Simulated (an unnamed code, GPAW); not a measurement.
# NiSeS (model structure) sheet: optical absorption

Wanted: the polarisability per area and the absorbance of a NiSeS (model structure) sheet. The structure is a model built here, which may or may not match a known phase. The cell is first relaxed with the unnamed code.

Calculated with GPAW 26.7.0; DFT, RPBE, plane-wave PAW (GPAW data sets), scalar-relativistic, RPA, optical limit.

**1. Set-up**

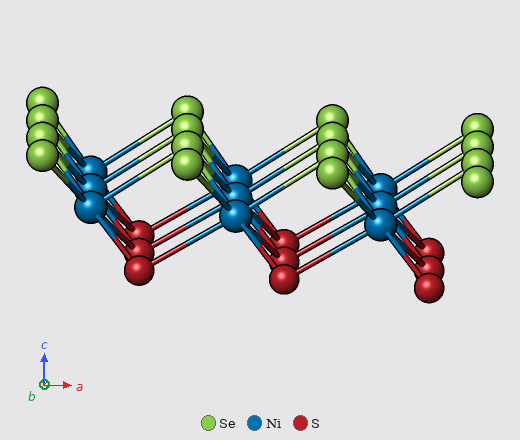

The cell as given, nearly edge on (selenium green, nickel blue, sulfur red). 3×3×1 cells are drawn. Bonds to atoms that aren't drawn are left out. Some periodic images of atoms are drawn too.

The cell holds 3 atoms: 1 Se, 1 Ni and 1 S. Cell: a = 3.572 Å, b = 3.572 Å, c = 28.733 Å, α = 90.0°, β = 90.0°, γ = 120.0°. All Pt replaced by Ni in a single layer of PtSeS. Vacuum lies along c. The height across the vacuum is the one that the program set for its solve, not the one typed.

**2. Relaxation**

Spectra hang on bond lengths, so the cell is first brought to its minimum.

This step: DFT, RPBE, plane-wave PAW, default files, scalar-relativistic, relaxation (unnamed code).

Input file input.yaml:

```yaml
crystal:
  lattice:
    - [3.5723149194, 0.0, 0.0]
    - [-1.7861574597, 3.0937154705, 0.0]
    - [0.0, 0.0, 18.54275283]
  atoms:
    - { symbol: Se, position: [0.0, 0.0, 0.56651336] }
    - { symbol: Ni, position: [0.3333333333, 0.6666666667, 0.49656398], spin: 1.0 }
    - { symbol: S, position: [0.6666666667, 0.3333333333, 0.43348664] }
  periodic: [true, true, false]
magnetization:
  spin_polarized: true
kpoints:
  mp_grid: { grid: [7, 7, 1] }
scf:
  occupations: { method: fermi_dirac, width: 0.05 }
hamiltonian:
  xc: rpbe
output:
  forces: true
  stress: true
relax:
  f_tol: 0.02
  max_steps: 50
  cell: {}
```

Run with:

```bash
> dft run input.yaml --threads 1 --pin off --max-ram 4096MiB --backend cpu --events-out ev --progress --plain --runs-dir out
```

Numbers of over 12 decimals in the logs are rounded to 6 here.

The log of the run:

```text
Warning: crystal.periodic: the lattice vector that does not repeat stood 0.000° off the slab's normal, 18.543 Å along it as the deck builds it. The run solves the slab on a vector along the normal, 28.733 Å long, with every atom where it was (on the deck's vector they left 16.08 Å outside them, and the widest stretch free of ions among them is 1.30 Å). A fractional position that the run reports is one of the run's ce [...]
crystal.periodic: the lattice vector that does not repeat stood 0.000° off the slab's normal, 18.543 Å along it as the deck builds it. The run solves the slab on a vector along the normal, 28.733 Å long, with every atom where it was (on the deck's vector they left 16.08 Å outside them, and the widest stretch free of ions among them is 1.30 Å). A fractional position that the run reports is one of the run's cell, which [...]
Engine: dft, aarch64-unknown-linux-gnu
Pseudopotentials: kind: paw
Pseudopotential: Se, paw, valence charge 16, recommended cutoff 420 eV (normal), Se.paw
Pseudopotential: Ni, paw, valence charge 18, recommended cutoff 420 eV (normal), Ni.paw
Pseudopotential: S, paw, valence charge 6, recommended cutoff 420 eV (normal), S.paw
Functional definition: RPBE
  parameter kappa = 0.804
  parameter beta = 0.066725
  exchange = rpbe_x(kappa = kappa, mu = beta*pi^2/3)
  correlation = pbe_c(beta = beta)
Crystal: 3 atoms, lattice volume = 317.553 Å³
Basis set: ecut = 420 eV, 6139 PW (Γ), exchange–correlation on 48×48×400 points (8 copies of the dense FFT grid, shifted against one another)
Bands: 25, of which v1, the nominal top of the filled ones, is band 20 counted from 1 (19 counted from 0)
Symmetry: 6 space group operations
Space group: P3m1 (ITA 156), of the structure as read, at distance tolerance 6.8e-5 Å
Magnetic group: BNS 156.49 (UNI 1279), of the structure as read, at distance tolerance 6.8e-5 Å
k-points: 8 of 49 (time reversal used)
Non-local potential: Se, projectors of the file, l = 0: 2, l = 1: 2, l = 2: 3, l = 3: 1
Non-local potential: Ni, projectors of the file, l = 0: 3, l = 1: 2, l = 2: 3, l = 3: 1
Non-local potential: S, projectors of the file, l = 0: 2, l = 1: 2, l = 2: 2
PAW form: soft (Blöchl's): semilocal exchange-correlation on the pseudo side does not see the compensation charge
PAW frozen core: Se, regenerated for the run's functional, and the local potential with it (the file was generated under x = pbe(κ = 0.804, μ = 0.219515), c = pbe(β = 0.066725))
PAW frozen core: Ni, regenerated for the run's functional, and the local potential with it (the file was generated under x = pbe(κ = 0.804, μ = 0.219515), c = pbe(β = 0.066725))
PAW frozen core: S, regenerated for the run's functional, and the local potential with it (the file was generated under x = pbe(κ = 0.804, μ = 0.219515), c = pbe(β = 0.066725))
PAW one-centre angular grid: Se, 590 points (default); XC on 64 Gauss nodes
PAW one-centre angular grid: Ni, 590 points (default); XC on 64 Gauss nodes
PAW one-centre angular grid: S, 110 points (default); XC on 64 Gauss nodes
Initial density: superposition of atomic densities (neutral atoms: chi_scale 0, normalization atom)
Starting moments: Σ|m| = 1 μB on 1 of 3 sites
Initial wavefunctions: pseudopotential atomic-orbital guess
Functional: x = rpbe, c = pbe(β = 0.066725)
SCF iter   1: F=—  HF=-12224.785354 eV  |F-HF|=—  |Δ(HF+E_count)|=         —  Δρ=1.76e-2 (↑1.61e-2 ↓1.76e-2)  dr2=1.49e0  dr2_m=4.96e-1  M=0.031 μB ∫|m|=0.904 μB  β_m=0.30  ethr=3.10e-3  ⟨swp⟩=12.1  Hψ=2698  notcnv=0
Mixer restart at iter 1: flushing history
preconditioner: auto → none  [insulator: Δε(μ)=0.246 eV  Ē_g=8.714 eV  σ=0.050 eV  W_gap=0.84  n_scr=16 (ndim 8)  ℏωp=9.8 eV  f_vac=0.782  D(μ)=0.59/eV (n_scr^D=4)  ε∞_Penn≈2.3]
SCF iter   2: F=—  HF=-12225.680132 eV  |F-HF|=—  |Δ(HF+E_count)|=   8.95e-1  Δρ=1.69e-2 (↑1.28e-2 ↓1.69e-2)  dr2=8.77e0  dr2_m=3.25e-1  M=0.032 μB ∫|m|=0.801 μB  β_m=0.16  ethr=3.10e-3  ⟨swp⟩=4.4  Hψ=825  notcnv=0  defer=1  recentre
SCF iter   3: F=—  HF=-12225.152784 eV  |F-HF|=—  |Δ(HF+E_count)|=   5.27e-1  Δρ=1.54e-2 (↑1.32e-2 ↓1.54e-2)  dr2=1.69e0  dr2_m=3.86e-1  M=0.006 μB ∫|m|=0.830 μB  β_m=0.04  ethr=3.10e-3  ⟨swp⟩=4.2  Hψ=1243  notcnv=0  defer=1
SCF iter   4: F=—  HF=-12225.289427 eV  |F-HF|=—  |Δ(HF+E_count)|=   1.37e-1  Δρ=1.28e-2 (↑1.15e-2 ↓1.28e-2)  dr2=1.56e-1  dr2_m=3.08e-1  M=0.005 μB ∫|m|=0.768 μB  β_m=0.06  ethr=3.10e-3  ⟨swp⟩=3.1  Hψ=642  notcnv=0  defer=1
SCF iter   5: F=—  HF=-12225.799202 eV  |F-HF|=—  |Δ(HF+E_count)|=         —  Δρ=1.39e-2 (↑1.23e-2 ↓1.39e-2)  dr2=4.79e-2  dr2_m=4.75e-1  M=0.000 μB ∫|m|=0.243 μB  β_m=0.15  ethr=3.89e-4  ⟨swp⟩=5.1  Hψ=885  notcnv=0  defer=2
SCF iter   6: F=—  HF=-12225.886396 eV  |F-HF|=—  |Δ(HF+E_count)|=   8.72e-2  Δρ=6.56e-3 (↑4.37e-3 ↓6.56e-3)  dr2=2.54e-1  dr2_m=2.74e-2  M=-0.000 μB ∫|m|=0.233 μB  β_m=0.23  ethr=1.20e-4  ⟨swp⟩=4.7  Hψ=1170  notcnv=0  defer=1
SCF iter   7: F=—  HF=-12225.996413 eV  |F-HF|=—  |Δ(HF+E_count)|=   1.10e-1  Δρ=8.54e-3 (↑3.45e-3 ↓8.54e-3)  dr2=7.70e-2  dr2_m=1.04e-1  M=-0.000 μB ∫|m|=0.195 μB  β_m=0.22  ethr=1.20e-4  ⟨swp⟩=4.9  Hψ=1134  notcnv=0
SCF iter   8: F=—  HF=-12226.000743 eV  |F-HF|=—  |Δ(HF+E_count)|=   4.33e-3  Δρ=7.79e-3 (↑2.93e-3 ↓7.79e-3)  dr2=8.78e-2  dr2_m=8.30e-2  M=-0.000 μB ∫|m|=0.167 μB  β_m=0.45  ethr=1.20e-4  ⟨swp⟩=2.4  Hψ=608  notcnv=0
SCF iter   9: F=—  HF=-12226.005310 eV  |F-HF|=—  |Δ(HF+E_count)|=   4.57e-3  Δρ=3.21e-3 (↑2.17e-3 ↓3.21e-3)  dr2=9.26e-3  dr2_m=2.08e-2  M=0.000 μB ∫|m|=0.077 μB  β_m=0.63  ethr=1.20e-4  ⟨swp⟩=3.1  Hψ=645  notcnv=0
SCF iter  10: F=—  HF=-12226.003924 eV  |F-HF|=—  |Δ(HF+E_count)|=   1.39e-3  Δρ=7.55e-4 (↑7.55e-4 ↓5.30e-4)  dr2=4.63e-3  dr2_m=5.88e-5  M=0.000 μB ∫|m|=0.011 μB  β_m=0.82  ethr=2.32e-5  ⟨swp⟩=2.9  Hψ=886  notcnv=0
SCF iter  11: F=—  HF=-12226.004431 eV  |F-HF|=—  |Δ(HF+E_count)|=   5.07e-4  Δρ=4.41e-4 (↑2.93e-4 ↓4.41e-4)  dr2=1.68e-3  dr2_m=2.06e-5  M=0.000 μB ∫|m|=0.002 μB  β_m=0.81  ethr=1.16e-5  ⟨swp⟩=2.4  Hψ=577  notcnv=0
SCF iter  12: F=—  HF=-12226.004583 eV  |F-HF|=—  |Δ(HF+E_count)|=   1.52e-4  Δρ=4.45e-5 (↑4.45e-5 ↓4.31e-5)  dr2=7.84e-5  dr2_m=1.35e-6  M=0.000 μB ∫|m|=0.001 μB  β_m=0.79  ethr=4.21e-6  ⟨swp⟩=2.9  Hψ=641  notcnv=0
SCF iter  13: F=—  HF=-12226.004601 eV  |F-HF|=—  |Δ(HF+E_count)|=   1.88e-5  Δρ=8.33e-5 (↑5.57e-5 ↓8.33e-5)  dr2=7.03e-5  dr2_m=5.98e-7  M=-0.000 μB ∫|m|=0.000 μB  β_m=0.65  ethr=1.96e-7  ⟨swp⟩=2.9  Hψ=729  notcnv=0
[...]
SCF 3 converged in 11 iterations: F = -12226.085289 eV  dr2 = 2.65e-8
relax step   3: F+E_penalty+E_count = -12226.08528931 eV  Δ(F+E_penalty+E_count) = -1.496e-2 eV  max|allowed force component| = 5.623e-2 eV/Å  Δτ_max = 0.0107 Å  P = +0.173 N/m  Ω = 300.511 Å³  energy of the carried Pulay correction = +3.788e-4 eV  fix = [c, alpha, beta]  reactions: c +0.000 N/m  (11 SCF iters, dr2 threshold 3.00e-7 eV, accepted)
[...]
relax step   4: F+E_penalty+E_count = -12226.08553919 eV  Δ(F+E_penalty+E_count) = -2.499e-4 eV  max|allowed force component| = 4.153e-3 eV/Å  Δτ_max = 0.0045 Å  P = -0.012 N/m  Ω = 300.882 Å³  energy of the carried Pulay correction = +3.704e-4 eV  fix = [c, alpha, beta]  reactions: c -0.000 N/m  (9 SCF iters, dr2 threshold 1.98e-7 eV, accepted)
Initial wavefunctions: pseudopotential atomic-orbital guess (no wavefunctions were taken with the density)
iter 1 solved again at ethr=1.50e-6 eV; its pass at ethr=3.10e-3 eV (dr2=5.99e-4 eV) is discarded
SCF iter   1: F=—  HF=-12226.085071 eV  |F-HF|=—  |Δ(HF+E_count)|=         —  Δρ=4.14e-5 (↑4.14e-5 ↓4.14e-5)  dr2=1.73e-5  dr2_m=1.51e-11  M=-0.000 μB ∫|m|=0.000 μB  β_m=0.65  ethr=1.50e-6  ⟨swp⟩=5.0  Hψ=4036  notcnv=0
preconditioner: auto → none  [insulator: Δε(μ)=0.477 eV  Ē_g=8.868 eV  σ=0.050 eV  W_gap=0.98  n_scr=16 (ndim 8)  ℏωp=10.0 eV  f_vac=0.787  D(μ)=0.05/eV (n_scr^D=0)  ε∞_Penn≈2.3]
SCF iter   2: F=—  HF=-12226.085040 eV  |F-HF|=—  |Δ(HF+E_count)|=   3.14e-5  Δρ=5.10e-5 (↑5.10e-5 ↓5.10e-5)  dr2=3.52e-5  dr2_m=2.73e-12  M=-0.000 μB ∫|m|=0.000 μB  β_m=0.30  ethr=4.33e-8  ⟨swp⟩=3.1  Hψ=864  notcnv=0
SCF iter   3: F=—  HF=-12226.085041 eV  |F-HF|=—  |Δ(HF+E_count)|=   6.79e-7  Δρ=1.72e-5 (↑1.72e-5 ↓1.72e-5)  dr2=1.55e-5  dr2_m=3.97e-12  M=-0.000 μB ∫|m|=0.000 μB  β_m=0.27  ethr=4.33e-8  ⟨swp⟩=2.2  Hψ=628  notcnv=0
SCF iter   4: F=—  HF=-12226.085041 eV  |F-HF|=—  |Δ(HF+E_count)|=   2.68e-7  Δρ=1.31e-5 (↑1.30e-5 ↓1.31e-5)  dr2=1.15e-5  dr2_m=4.52e-12  M=-0.000 μB ∫|m|=0.000 μB  β_m=0.21  ethr=3.88e-8  ⟨swp⟩=1.9  Hψ=445  notcnv=0
SCF iter   5: F=—  HF=-12226.085041 eV  |F-HF|=—  |Δ(HF+E_count)|=   1.36e-7  Δρ=7.04e-6 (↑7.04e-6 ↓7.04e-6)  dr2=3.68e-6  dr2_m=1.75e-12  M=-0.000 μB ∫|m|=0.000 μB  β_m=0.38  ethr=2.88e-8  ⟨swp⟩=1.2  Hψ=411  notcnv=0
SCF iter   6: F=—  HF=-12226.085041 eV  |F-HF|=—  |Δ(HF+E_count)|=   7.83e-7  Δρ=4.14e-6 (↑4.14e-6 ↓4.11e-6)  dr2=3.80e-7  dr2_m=1.87e-12  M=-0.000 μB ∫|m|=0.000 μB  β_m=0.56  ethr=9.19e-9  ⟨swp⟩=1.7  Hψ=473  notcnv=0
SCF iter   7: F=—  HF=-12226.085043 eV  |F-HF|=—  |Δ(HF+E_count)|=   1.17e-6  Δρ=1.21e-6 (↑1.21e-6 ↓1.21e-6)  dr2=2.99e-8  dr2_m=1.97e-12  M=-0.000 μB ∫|m|=0.000 μB  β_m=0.61  ethr=9.50e-10  ⟨swp⟩=2.8  Hψ=754  notcnv=0
SCF iter   8: F=—  HF=-12226.085043 eV  |F-HF|=—  |Δ(HF+E_count)|=   2.67e-7  Δρ=2.48e-6 (↑2.47e-6 ↓2.48e-6)  dr2=5.78e-8  dr2_m=2.85e-13  M=-0.000 μB ∫|m|=0.000 μB  β_m=0.61  ethr=7.46e-11  ⟨swp⟩=3.1  Hψ=709  notcnv=0
SCF iter   9: F=—  HF=-12226.085043 eV  |F-HF|=—  |Δ(HF+E_count)|=   1.21e-7  Δρ=1.35e-6 (↑1.35e-6 ↓1.35e-6)  dr2=1.93e-8  dr2_m=3.28e-14  M=-0.000 μB ∫|m|=0.000 μB  β_m=0.74  ethr=7.46e-11  ⟨swp⟩=2.7  Hψ=776  notcnv=0
SCF iter  10: F=—  HF=-12226.085043 eV  |F-HF|=—  |Δ(HF+E_count)|=   1.56e-8  Δρ=7.85e-8 (↑7.48e-8 ↓7.85e-8)  dr2=9.01e-11  dr2_m=4.53e-14  M=0.000 μB ∫|m|=0.000 μB  β_m=0.73  ethr=4.82e-11  ⟨swp⟩=3.0  Hψ=815  notcnv=0
SCF iter  11: F=—  HF=-12226.085043 eV  |F-HF|=—  |Δ(HF+E_count)|=  3.27e-11  Δρ=7.39e-8 (↑6.38e-8 ↓7.39e-8)  dr2=4.82e-11  dr2_m=8.18e-14  M=-0.000 μB ∫|m|=0.000 μB  β_m=0.70  ethr=1.00e-12  ⟨swp⟩=3.1  Hψ=820  notcnv=0
SCF iter  12: F=—  HF=-12226.085043 eV  |F-HF|=—  |Δ(HF+E_count)|=  3.82e-11  Δρ=3.04e-8 (↑3.04e-8 ↓3.03e-8)  dr2=1.10e-11  dr2_m=2.46e-16  M=0.000 μB ∫|m|=0.000 μB  β_m=0.65  ethr=1.00e-12  ⟨swp⟩=1.6  Hψ=474  notcnv=0
SCF iter  13: F=-12226.085043 eV  HF=-12226.085043 eV  |F-HF|=5.82e-11  |Δ(HF+E_count)|=  6.73e-11  Δρ=3.99e-8 (↑3.99e-8 ↓3.66e-8)  dr2=1.53e-11  dr2_m=8.19e-15  M=0.000 μB ∫|m|=0.000 μB  ethr=1.00e-12  ⟨swp⟩=7.2  Hψ=2282  notcnv=0
the starting moments were not kept: the SCF closed with an absolute magnetisation of 6.4e-8 μB, where they sum to 1 μB in size (1 site). That is at most 0.1 of that sum. Measured as dr2_m measures the in/out step, that magnetisation stands 3.8e-15 eV from none, at or under the dr2_threshold of 1.9e-11 eV: it is no larger than a step whose dr2_m would equal this threshold.
SCF 5 converged in 13 iterations: F = -12226.085043 eV  dr2 = 1.53e-11
relax step   5: F+E_penalty+E_count = -12226.08504303 eV  Δ(F+E_penalty+E_count) = +4.962e-4 eV  max|allowed force component| = 4.151e-3 eV/Å  Δτ_max = 0.0000 Å  P = -0.006 N/m  Ω = 300.882 Å³  fix = [c, alpha, beta]  reactions: c -0.000 N/m  stress off target by 5.52e-3 N/m on what of the cell is left free  SCF on the basis re-selected at this cell (its energy is not comparable with the rows above)  (13 SCF iters)
basis re-selected at this cell: Δ(F+E_penalty+E_count) = +4.962e-4 eV, ΔP = +0.006 N/m vs the last step (what re-selecting the basis moved, of the pressure what is left beyond the Pulay correction that the steps carried, after the strain that the cell walked since its last selection, with what the two solves' SCF thresholds leave and, on support functions, any second-order correction that the steps lacked; it is no m [...]
SCF converged after 13 iterations
Magnetization: 0.0000 μB (20.0000 up, 20.0000 down)
Absolute magnetization: 0.0000 μB (∫|ρ↑−ρ↓|, with the PAW one-centre terms)
Spin contamination: 0.0000 ħ² per cell (⟨S²⟩ above its minimum at these occupations)
Per-site moments (μB) at R_I (Å): [(-4.254987880741907e-9, 0.984189), (2.989134358439678e-8, 0.951063), (-1.170621820101369e-8, 0.951063)]
Free energy (F): -12226.085043 eV
Harris-Foulkes:  -12226.085043 eV  (|F-HF|=5.82e-11)
Internal energy: -12226.084258 eV  (E = F + TS)
E sigma→0 (E₀):  -12226.084650 eV
Entropy (-TS):   -0.000785 eV (-0.262 meV/atom)
Fermi energy:    -5.188444 eV
--- Per-component energies (eV) ---
  E_band       = -1390.125891
  E_kinetic    = 503.636622
  E_local      = -90698.339538  (includes V_loc(G=0)·N_el)
  E_nonlocal   = 63.625500
  E_hartree    = 44669.251312
  E_xc         = -285.253008
  E_vxc        = -293.004027  (∫ρ·V_xc dr)
  E_paw        = -4152.966639  (= ΣΔE_a)
  E_vpaw       = -304.547521  (= ΣTr[D̂ρ^β])
  E_aug_tail   = -0.000041  (compensation charges beyond the density's cutoff)
  E_ewald      = 37674.317048
  E_core_change = -0.355513  (= ΣΔE_core)
  E_smearing   = -0.000785  (= −TS)
  E_closure    = -0.000000  (closes the sum)
  Σ components = -12226.085043   (vs F -12226.085043, Δ=0.00e0)
--- Forces (eV/Å), atoms counted from 1 ---
  atom   1  Se     0.00000000     0.00000000    -0.00415091
  atom   2  Ni    -0.00000000    -0.00000000     0.00156164
  atom   3  S      0.00000000     0.00000000     0.00259055
  max |Σ_I F_I| component: 1.28e-6 eV/Å
--- 2D stress c σ (N/m, compression-positive) ---
       -0.005524       0.000000      -0.000000
        0.000000      -0.005524      -0.000000
       -0.000000      -0.000000      -0.000000
  P = ½ c Tr σ = -0.0055 N/m
--- Relaxed structure (4 steps of the walk, 4 accepted, 1 SCFs on fresh bases) ---
  F+E_penalty+E_count = -12226.08504303 eV   max|allowed force component| = 4.151e-3 eV/Å   (the final SCF, on the basis selected at the relaxed cell)
  cell:  # Å, volume = 300.8824 Å³
    - [3.477281, 0, 0]
    - [-1.738641, 3.011414, 0]
    - [0, 0, 28.733363]
  atoms:
    - { symbol: Se, position: [0, 0, 0.364995] }
    - { symbol: Ni, position: [0.333333, 0.666667, 0.320126] }
    - { symbol: S, position: [0.666667, 0.333333, 0.280670] }
```

Wall time 70 s (1 thread of Arm Neoverse V2, shared host); peak memory 0.55 GiB.

With the open boundary the program solves in a cell lengthened to 28.7 Å along the normal; volumes below are of that cell.

Step by step:

```tsv
step	energy less that of the first step (eV)	largest force component (eV/Å)	volume (Å³)
1	0.0000	0.6359	317.55
2	-0.0657	0.1911	309.86
3	-0.0807	0.0562	300.51
4	-0.0809	0.0042	300.88
5*	-0.0804	0.0042	300.88
```

Relaxation steps marked * repeat the geometry before them on a plane-wave basis chosen anew for their cell, so energy and pressure can jump there.

Forces are held to the 6 operations that the run works with; a distortion that breaks them can't arise in this run.

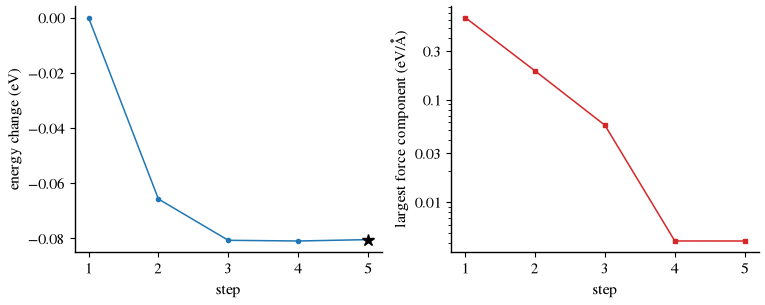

Energy and largest force along the relaxation. Stars mark steps on a basis chosen anew.

```tsv
cell as run	before	after	change
a (Å)	3.572	3.477	-2.7 %
b (Å)	3.572	3.477	-2.7 %
```

The atoms that moved most (Å, along periodic axes as changes of fractional coordinates times the final cell, across vacuum about the mean position):

```tsv
atom	dx	dy	dz	length
S3	0.000	0.000	0.027	0.027
Se1	0.000	0.000	-0.017	0.017
Ni2	0.000	0.000	-0.009	0.009
```

The relaxed structure:

```xyz
3
Lattice="3.4773 0.0000 0.0000 -1.7386 3.0114 0.0000 0.0000 0.0000 28.7334" Properties=species:S:1:pos:R:3
Se    0.0000    0.0000   10.4875
Ni    0.0000    2.0076    9.1983
S     1.7386    1.0038    8.0646
```

The relaxation ends with a largest force component of 0.0042 eV/Å. The starting moments have collapsed: the run ends non-magnetic.

(Continued in part 2 of 2.)

[Machine, clock and banner lines and Python warnings are left out of the logs.]

[Logs are printed without paths, hosts, clocks, repeated set-up lines and the standing remarks that a program may print on its own settings, such as how far it seeks lower states.]

[Hosts, paths, dates, database ids (printed as entryN), source tags and the programs' standing remarks are cut or masked in the printed files.]
